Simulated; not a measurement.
## YMg3 (P4/mmm): the states at the Fermi level

```
Y Mg
1.0
     4.88666    0.00000    0.00000
     0.00000    4.88666    0.00000
     0.00000    0.00000    4.21986
Y Mg
1 3
Direct
  0.00000 0.00000 0.50000
  0.00000 0.50000 0.00000
  0.50000 0.00000 0.00000
  0.50000 0.50000 0.50000
```

All numbers here come from an electronic-structure code, DFT LDA, scalar-relativistic, plane waves, PAW; levels and slopes on a dense k mesh at the converged density. No spin polarisation. The levels come from a k mesh of 22×22×26 points. Unrelaxed database geometry. The cell comes from a database of computed structures, not from a measurement.

## 1. The sheets

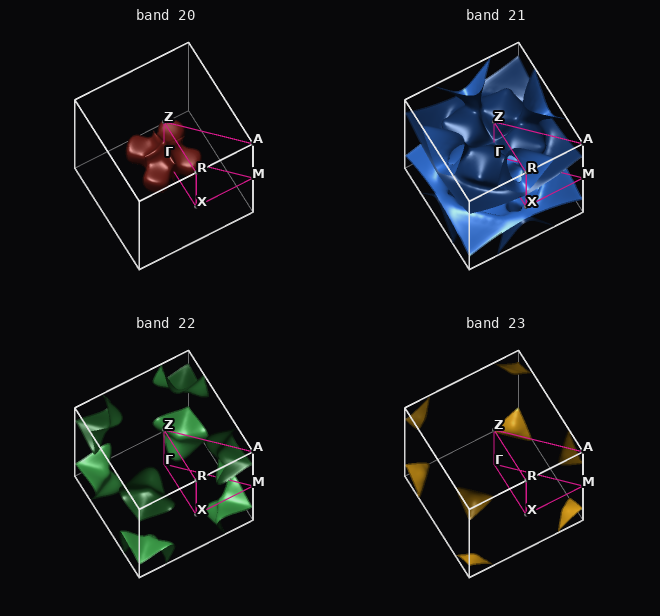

Fermi surface of this crystal. Each panel holds one band. The brighter face of a sheet looks towards empty states.

> Describe the Fermi surface sheet by sheet.

Four bands cross the Fermi level; this is a three-dimensional metal.

Band 20: one hole pocket centred at Γ (3.1 % of the zone) and specks under 0.04 % of the zone, which the mesh doesn't resolve and which may come from the interpolation.
Band 21: an open sheet between a empty part that runs through the repeated zones in all directions and a filled one that does so in two.
Band 22: one electron pocket centred at A (10 % of the zone).
Band 23: one electron pocket centred at A (2.1 % of the zone).
A pocket cut by a face of the zone is counted once with the part on the opposite face.

> What does the calculation give for N(E_F) and the Drude plasma frequency?

The density of states at the Fermi level is 3.8 states/eV per primitive cell. The intraband plasma frequencies along the cartesian axes x, y and z of the cell as given are 3.5, 3.5 and 4.9 eV.

## 2. Quantum oscillations

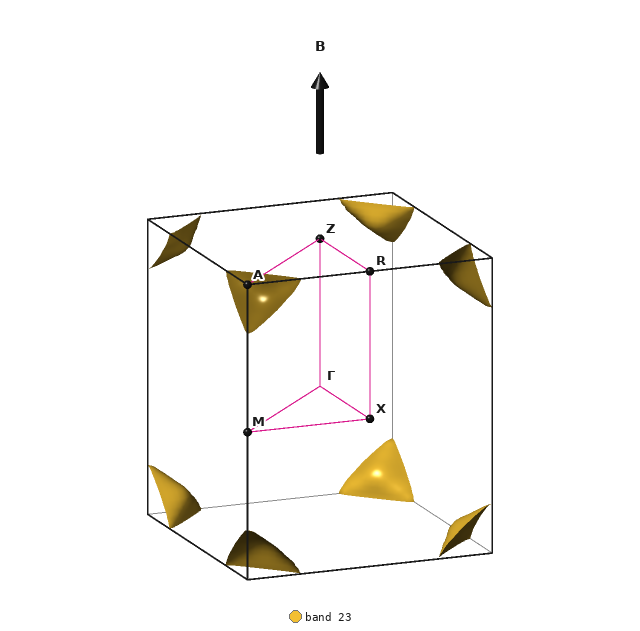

A band of this crystal with a closed pocket at the Fermi level (other bands may have more); the arrow B points along [001]. One band is drawn. The brighter face of a sheet looks towards empty states. Conventional cell: a = 4.89 Å, b = 4.89 Å, c = 4.22 Å, α = 90.00°, β = 90.00°, γ = 90.00°.

> Estimate the largest cross-section normal to [001], and the quantum-oscillation frequency for a field along [001], of the pocket of band 23 at A.

The electron pocket of band 23 at A: about 0.18 Å⁻², so F = ħA/2πe ≈ 1.9 kT; it holds 0.042 electrons per cell.

## 3. Speeds

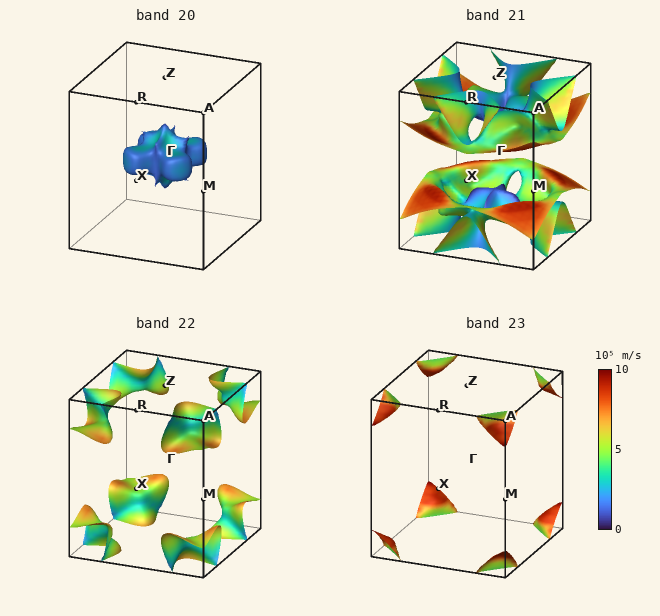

Fermi surface of this crystal, coloured by the Fermi speed.

> How fast are the electrons on each sheet?

Band 20: 1.2 to 3.1 × 10⁵ m/s over most of the sheet, 2.0 × 10⁵ m/s on average over states. Band 21: 1.8 to 8.9 × 10⁵ m/s over most of the sheet, 4.0 × 10⁵ m/s on average over states. Band 22: 2.9 to 7.2 × 10⁵ m/s over most of the sheet, 4.7 × 10⁵ m/s on average over states. Band 23: 4.8 to 9.2 × 10⁵ m/s over most of the sheet, 7.2 × 10⁵ m/s on average over states.

## 4. Cuts and bands

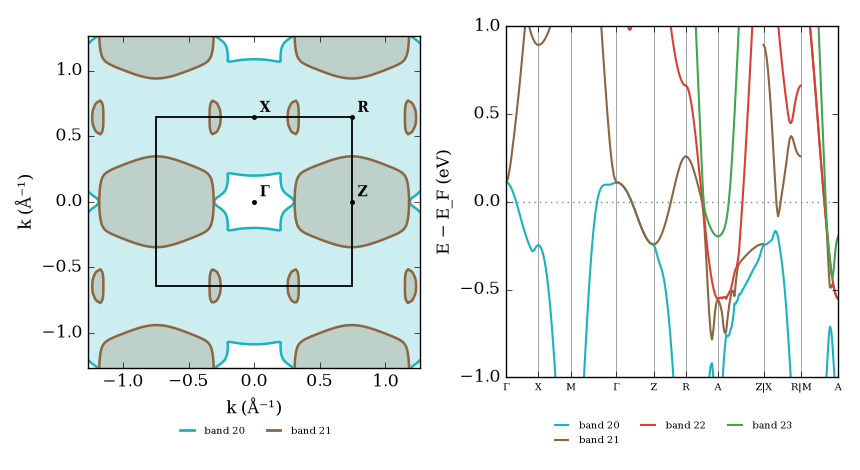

This crystal: cut through the Fermi surface in the plane through Γ, Z and R, filled states shaded, and the bands that cross the Fermi level.

> For each band, read its level at the labelled points (eV from the Fermi level).

| band | Γ | Z | M | A | R | X |
| --- | --- | --- | --- | --- | --- | --- |
| band 20 | +0.11 | −0.24 | below | below | below | −0.25 |
| band 21 | +0.11 | −0.24 | above | −0.55 | +0.26 | +0.89 |
| band 22 | above | above | above | −0.55 | +0.66 | above |
| band 23 | above | above | above | −0.20 | above | above |

Negative values are filled states; "above" and "below" lie outside the plotted window.

Spin-orbit coupling is left out; with Y it can split, shift or remove sheets. Necks and pockets thinner than about two mesh steps aren't resolved, so separate pockets may in truth be joined.

The run (self-consistency and the dense mesh) took 110 s on 1 thread of Arm Neoverse V2, with other jobs on the host, peak memory 1.4 GiB.
